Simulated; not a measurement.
**B₂H₂ (singlet): one geometry, many settings at distance B1–H3 = 1.312 Å**

Aim: run B₂H₂ (singlet) at one geometry under a spread of methods and options, and see what each costs and gives.

Computed with an electronic-structure code, Gaussian basis. Level: the settings change from run to run.

15 further runs of the same task are left out: 10 that didn't finish, 5 set aside as unsound or not needed.

## (1) The system

The geometry derives from a PBE0/def2-TZVP stationary point (not a proven minimum). One bond is set to the value named and the two fragments are kept rigid.

4 atoms, charge 0, spin multiplicity 1.

Atoms are counted from 1 here; the program's logs count them from 0.

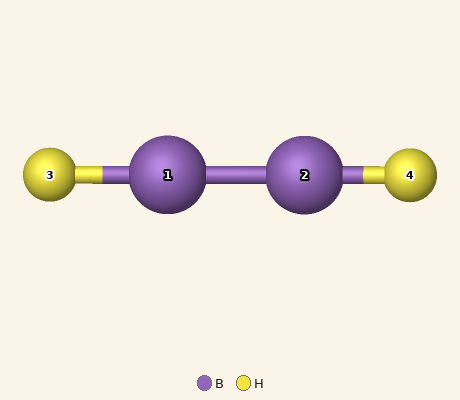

The structure; boron purple, hydrogen yellow; atoms are numbered from 1 in the order of the file.

As a file:

```xyz
4
B2H2
B     0.0000    0.0000    0.7285
B     0.0000    0.0000   -0.7966
H     0.0000    0.0000    2.0405
H     0.0000    0.0000   -1.9723
```

## (2) HF/STO-3G

Contents of in.yaml:

```yaml
crystal:
  periodic: [false, false, false]
  atoms:
    - {symbol: B, position_ang: [0.000000, 0.000000, 0.728453]}
    - {symbol: B, position_ang: [0.000000, 0.000000, -0.796586]}
    - {symbol: H, position_ang: [0.000000, 0.000000, 2.040453]}
    - {symbol: H, position_ang: [0.000000, 0.000000, -1.972320]}
basis:
  gaussian: {orbitals: STO-3G}
magnetization: {spin_polarized: false}
hamiltonian: {xc: hf}
output: {orbitals: {seedname: orbitals}}
```

Command:

```console
dft run in.yaml --threads 1 --pin off --events-out ev --progress --plain --max-ram 2393MiB
```

Output:

```text
Functional definition: HF
  name "HF"
  cite "Fock, Z. Phys. 61, 126 (1930) doi:10.1007/BF01340294"
  parent pbe
  exchange = exact_x
  correlation = 0
149 factors; integrals over basis functions are off by at most 2.1e-4 eV
mean field evaluation 1: about -1350.9000 eV, gradient 1.2e1 eV
mean field evaluation 2: about -1350.8850 eV, gradient 1.2e1 eV
mean field evaluation 4: about -1351.6198 eV, gradient 7.8e-2 eV
mean field evaluation 8: about -1351.6197 eV, gradient 7.3e-5 eV
a density is far from that of the atoms, so the factors are made again for it
157 factors; integrals over basis functions are off by at most 8.2e-6 eV
mean field evaluation 16: about -1351.6199 eV, gradient 1.1e-5 eV
mean field -1351.61985565 eV, -49.6711135343 hartree, gradient 1.1e-5 eV, S^2 0.000000; 0 other end points of the search recorded, 0 dependent functions left out
reference -1351.61985565 eV, -49.6711135343 hartree; 6, 6 occupied and 6, 6 virtual orbitals, 157 factors
Total energy: -1351.61985565 eV, -49.6711135343 hartree
```

It took 0.06 s on 1 thread of Arm Neoverse V1, shared host.

## (3) CASCI(4,8)/6-31G

Edit in.yaml of step 2 so:

```diff
@@ -8,5 +8,4 @@
 basis:
-  gaussian: {orbitals: STO-3G}
-magnetization: {spin_polarized: false}
-hamiltonian: {xc: hf}
-output: {orbitals: {seedname: orbitals}}
+  gaussian: {orbitals: 6-31G, fitting: {mean_field: def2-universal-jkfit}}
+correlation: {active_space: {window: {electrons: 4, orbitals: 8}, fixed_orbitals: true}}
+scf: {lower_state_search: light}
```

The command is unchanged.

Output:

```text
Functional definition: HF
  name "HF"
  cite "Fock, Z. Phys. 61, 126 (1930) doi:10.1007/BF01340294"
  parent pbe
  exchange = exact_x
  correlation = 0
186 factors; integrals over basis functions are off by at most 5.9e-2 eV
mean field evaluation 1: about -1369.2299 eV, gradient 1.1e1 eV
mean field evaluation 2: about -1369.8790 eV, gradient 3.2e0 eV
mean field evaluation 4: about -1369.9395 eV, gradient 1.0e-1 eV
mean field evaluation 8: about -1369.9395 eV, gradient 1.2e-1 eV
mean field -1369.93955512 eV, -50.3443500721 hartree, gradient 9.8e-7 eV, S^2 0.000000; 2 other end points of the search recorded, 0 dependent functions left out
reference -1369.93955512 eV, -50.3443500721 hartree; 6, 6 occupied and 16, 16 virtual orbitals, 186 factors
state -1370.70429532 eV, -50.3724537563 hartree
Total energy: -1370.70429532 eV, -50.3724537563 hartree
```

It took 0.09 s on 1 thread of Arm Neoverse V1, shared host.

From the report: 208 determinants; active occupations 1.99, 1.51, 0.44, 0.05, 0.01, 0.01, 0.00, 0.00.

## (4) MP2 on UHF/6-31G

Edit in.yaml of step 3 so:

```diff
@@ -9,3 +9,4 @@
   gaussian: {orbitals: 6-31G, fitting: {mean_field: def2-universal-jkfit}}
-correlation: {active_space: {window: {electrons: 4, orbitals: 8}, fixed_orbitals: true}}
-scf: {lower_state_search: light}
+magnetization: {spin_polarized: true, initial_magnetization: 0}
+correlation: {method: mp2, electrons: all}
+output: {forces: true}
```

The command is unchanged.

Output, shortened:

```text
Functional definition: HF
  name "HF"
  cite "Fock, Z. Phys. 61, 126 (1930) doi:10.1007/BF01340294"
  parent pbe
[...]
186 factors; integrals over basis functions are off by at most 5.9e-2 eV
[...]
mean field -1370.79655313 eV, -50.3758441684 hartree, gradient 1.9e-6 eV, S^2 1.000000; 14 other end points of the search recorded, 0 dependent functions left out
reference -1370.79655313 eV, -50.3758441684 hartree; 6, 6 occupied and 16, 16 virtual orbitals, 186 factors
second order -2.33291846 eV of doubles, -0.00000000 eV of singles
[...]
Total energy: -1373.12947160 eV, -50.4615773405 hartree
Atom 0 at     0.000000     0.000000     0.728453 Å, force    -0.000000    -0.000000     2.892581 eV/Å
Atom 1 at     0.000000     0.000000    -0.796586 Å, force     0.000000    -0.000000    -0.195458 eV/Å
Atom 2 at     0.000000     0.000000     2.040453 Å, force    -0.000000     0.000000    -2.578913 eV/Å
Atom 3 at     0.000000     0.000000    -1.972320 Å, force     0.000000     0.000000    -0.118210 eV/Å
Dipole moment:    -0.000000    -0.000000    -0.018812 e Å
```

It took 0.27 s on 1 thread of Arm Neoverse V1, shared host.

From the report: ⟨S²⟩ of the determinant 1.000 (pure singlet: 0.00). The determinant is far from a pure spin state, so its energy mixes those of several spin states (harmless only where they are near-degenerate, as at dissociation).

## (5) BCCD(T) on UHF/def2-mTZVP

Edit in.yaml of step 4 so:

```diff
@@ -8,5 +8,5 @@
 basis:
-  gaussian: {orbitals: 6-31G, fitting: {mean_field: def2-universal-jkfit}}
+  gaussian: {orbitals: def2-mTZVP}
 magnetization: {spin_polarized: true, initial_magnetization: 0}
-correlation: {method: mp2, electrons: all}
-output: {forces: true}
+correlation: {method: bccd_t, electrons: outside_noble_gas}
+accuracy: high
```

The command is unchanged.

Output, shortened:

```text
Functional definition: HF
  name "HF"
  cite "Fock, Z. Phys. 61, 126 (1930) doi:10.1007/BF01340294"
  parent pbe
[...]
808 factors; integrals over basis functions are off by at most 3.5e-9 eV
[...]
mean field -1371.66947986 eV, -50.4079236339 hartree, gradient 7.4e-9 eV, S^2 1.002745; 12 other end points of the search recorded, 0 dependent functions left out
determinant -1371.66947986 eV, -50.4079236339 hartree, with singles and doubles -1375.74553954 eV, -50.5577160644 hartree
determinant -1370.77105554 eV, -50.3749071492 hartree, with singles and doubles -1375.18308647 eV, -50.5370462953 hartree
2 core orbitals not correlated: weight in the atoms' cores, before any rotation towards them, 1.000 or more for the frozen orbitals, at most 0.000 for the correlated occupied ones
reference -1371.66947986 eV, -50.4079236339 hartree; 4, 4 occupied and 38, 38 virtual orbitals, 808 factors
second order -3.28371890 eV of doubles, -0.00000000 eV of singles
cycle   1  -4.05406979 eV  change   -1.3e-1 eV  update   2.0e-2
[...]
cycle  23  -4.07689764 eV  change  -4.4e-10 eV  update  5.3e-10
perturbative correction -0.19771493 eV, -0.0072658896 hartree
WARN: the results are in doubt because among natural orbitals full CI differs from the method by +0.659 eV
Total energy: -1375.94409243 eV, -50.5650127485 hartree
In doubt: among natural orbitals full CI differs from the method by +0.659 eV
```

Run time: 3.8 s. Hardware: 1 thread of Arm Neoverse V1, shared host.

From the report: ⟨S²⟩ of the determinant 1.003 (pure singlet: 0.00); correlation -4.2746 eV; largest double amplitude 0.18. The determinant is far from a pure spin state, so its energy mixes those of several spin states (harmless only where they are near-degenerate, as at dissociation). Mind the lines of doubt at the end of the log.

## (6) CCSDT on UHF/6-31G

Edit in.yaml of step 5 so:

```diff
@@ -8,5 +8,5 @@
 basis:
-  gaussian: {orbitals: def2-mTZVP}
+  gaussian: {orbitals: 6-31G}
 magnetization: {spin_polarized: true, initial_magnetization: 0}
-correlation: {method: bccd_t, electrons: outside_noble_gas}
-accuracy: high
+correlation: {method: ccsdt, electrons: all}
+output: {forces: true}
```

The command is unchanged.

Output, shortened:

```text
Functional definition: HF
  name "HF"
  cite "Fock, Z. Phys. 61, 126 (1930) doi:10.1007/BF01340294"
  parent pbe
[...]
479 factors; integrals over basis functions are off by at most 1.4e-7 eV
[...]
mean field -1370.79677712 eV, -50.3758523996 hartree, gradient 1.9e-6 eV, S^2 1.000000; 15 other end points of the search recorded, 0 dependent functions left out
determinant -1370.79677712 eV, -50.3758523996 hartree, with singles and doubles -1373.92482043 eV, -50.4908058711 hartree
determinant -1369.94045476 eV, -50.3443831335 hartree, with singles and doubles -1373.29898088 eV, -50.4678066920 hartree
determinant -1369.93919022 eV, -50.3443366626 hartree, with singles and doubles -1373.29994042 eV, -50.4678419543 hartree
reference -1370.79677712 eV, -50.3758523996 hartree; 6, 6 occupied and 16, 16 virtual orbitals, 479 factors
second order -2.33388524 eV of doubles, -0.00000000 eV of singles
cycle   1  -2.80578283 eV  change   -4.7e-1 eV  update   6.6e-2
[...]
cycle  23  -3.49988797 eV  change   -1.4e-7 eV  update   6.2e-8
WARN: the results are in doubt because among natural orbitals full CI differs from the method by +0.720 eV
[...]
Total energy: -1374.29666509 eV, -50.5044709102 hartree
Atom 0 at     0.000000     0.000000     0.728453 Å, force    -0.000000    -0.000000     2.614849 eV/Å
Atom 1 at     0.000000     0.000000    -0.796586 Å, force    -0.000000     0.000000    -0.001887 eV/Å
Atom 2 at     0.000000     0.000000     2.040453 Å, force     0.000000    -0.000000    -2.225790 eV/Å
Atom 3 at     0.000000     0.000000    -1.972320 Å, force     0.000000     0.000000    -0.387172 eV/Å
Dipole moment:    -0.000000     0.000000    -0.020879 e Å
In doubt: among natural orbitals full CI differs from the method by +0.720 eV
```

Wall time 18 s (1 thread of Arm Neoverse V1, shared host); peak memory 0.27 GiB.

From the report: ⟨S²⟩ of the determinant 1.000 (pure singlet: 0.00); correlation -3.4999 eV; T1 0.007; largest double amplitude 0.96. The determinant is far from a pure spin state, so its energy mixes those of several spin states (harmless only where they are near-degenerate, as at dissociation). The program marks this result as in doubt; its last lines say why.

## (7) The runs in one table

Where basis and cores are those of an earlier FCI/6-31G run (-1373.4666 eV), and the state is the same kind, the miss against it is given. † marks a result that the program doubts.

```csv
level,correlated,functions,energy (eV),from FCI (meV),time
HF/STO-3G,,12,-1351.6199,,0.06 s
"CASCI(4,8)/6-31G",,22,-1370.7043,2762.3,0.09 s
MP2 on UHF/6-31G,all,22,-1373.1295,,0.27 s
BCCD(T) on UHF/def2-mTZVP †,outside noble gas,44,-1375.9441,,3.8 s
CCSDT on UHF/6-31G †,all,22,-1374.2967,,18 s
```

## (8) Results

| quantity | value |
| --- | --- |
| runs | 5 |
| quickest | HF/STO-3G, 0.06 s |
| slowest | CCSDT on UHF/6-31G †, 18 s |

What this shows: Total energies in different bases, with other cores or another treatment of relativity can't be set against each other. CCSDT on UHF/6-31G † took 301 times as long as HF/STO-3G; the jobs differ in more than the method. Hartree-Fock, CASSCF and CASCI lack dynamic correlation by design.
